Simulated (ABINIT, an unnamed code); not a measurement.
# Dysprosium: heat capacity C_V against temperature, fitted and tested on a withheld row

System: Dysprosium, 2 Dy in the cell, space group P6_3/mmc. Cell as run: a = 3.602, b = 3.602, c = 5.638 Å, angles 90.0, 90.0, 120.0°, 2 atoms.

Method: DFT PBE, scalar-relativistic, plane waves, PseudoDojo norm-conserving, 4f in core pseudopotentials (ABINIT 10.8.3). Settings shared by all rows: cutoff 19 Ha, 12×12×6 k-mesh, nonlocal form Legendre, Gaussian occupations, smearing width 0.01 Ha, 4×4×2 q-mesh, DOS mesh 14×14×8. The files freeze the 4f shell of Dy into the core, so its moment is left out. The base run prints -1.7 GPa, mostly the error of a finite basis; the relaxation, with a smoothed and higher cutoff, had brought the cell to rest. An error of this size shows a cutoff that is short for these files. λ is 0.82 by tetrahedra on the dense mesh and 0.74 by the unnamed code's sums without a broadening; neither is converged in the meshes. These are harmonic frequencies at zero temperature: anharmonic shifts and linewidths and thermal expansion are left out. Spin-orbit coupling is left out, which can matter for the heavy elements here. The 4f electrons are frozen in the core as for a trivalent ion, so their moments and any magnetic order are left out. The cutoff lies under the value recommended for these files.

Harmonic thermodynamic functions per atom, summed over the density of states scaled to three modes an atom; melting is ignored.

The table, with one value held back:

```tsv
temperature (K)	heat capacity C_V (J/mol-atom/K)
0	0.00
50	16.83
100	22.45
200	?
300	24.65
400	24.78
500	24.84
600	24.87
700	24.89
800	24.90
900	24.91
1000	24.92
```

Q: Fit the rows given and predict the heat capacity C_V at temperature = 200 K.

**Law.** At high temperature the harmonic heat capacity approaches 3R as C_V = 3R (1 − Θ²/20T² + b/T⁴), a parabola in 1/T², with Θ the second-moment Debye temperature. Only rows above 0.85 × 3R are used. In symbols, C_V = c0 + c1 w + c2 w², w = 10⁴/T², with heat capacity C_V in J/mol-atom/K.

**Fit.** Least squares on 9 rows gives c0 = 24.9441, c1 = -2.6565 and c2 = 0.1623.

```tsv
temperature (K)	w	computed	fit	computed − fit
100	1	22.45	22.450	0.000
300	0.11111	24.65	24.651	-0.001
400	0.0625	24.78	24.779	0.001
500	0.04	24.84	24.838	0.002
600	0.027778	24.87	24.870	0.000
700	0.020408	24.89	24.890	0.000
800	0.015625	24.90	24.903	-0.003
900	0.012346	24.91	24.911	-0.001
1000	0.01	24.92	24.918	0.002
```

The intercept, 24.94, stands against 3R = 24.94 J/(mol K). From the linear term, Θ = √(−20 × 10⁴ c1 / c0) = 146 K.

**Prediction.** At temperature = 200 K, w = 0.25, so the law predicts 24.290 J/mol-atom/K. The computed value is 24.28 J/mol-atom/K, 0.010 below the prediction (under 0.1 % of it). The row lies between fitted rows, so this is an interpolation. The miss is 6.6 times the rms residual of the fit, 0.002.

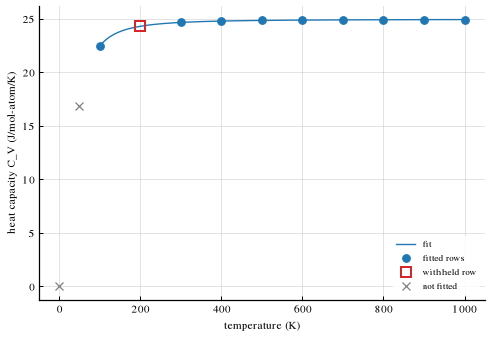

The rows, the fitted law and the withheld row.

Measured cost of this study's runs, whether or not they are used above (ABINIT, PBE, Dy, 2 atoms, k-mesh 12×12×6, cutoff 19 Ha), on shared hosts:

| run | q-mesh | hardware | wall time |
| --- | --- | --- | --- |
| single point | – | 16 MPI ranks of Arm Neoverse V1 | 8.5 s |
| phonons by linear response | 4×4×2 | 16 MPI ranks of Arm Neoverse V1 | 18 min |
| phonon density of states | 4×4×2 | 1 thread of Arm Neoverse V1 | 0.56 s |

Each time is that of one step. Some steps read the files of earlier runs, which need not all be listed here.

[Host names and launcher messages were left out of these logs when they were recorded.]

[Logs are printed without paths, hosts, clocks, repeated set-up lines and the standing remarks that a program may print on its own settings, such as how far it seeks lower states.]

[Hosts, paths, dates, database ids (printed as entryN), source tags and the programs' standing remarks are cut or masked in the printed files.]
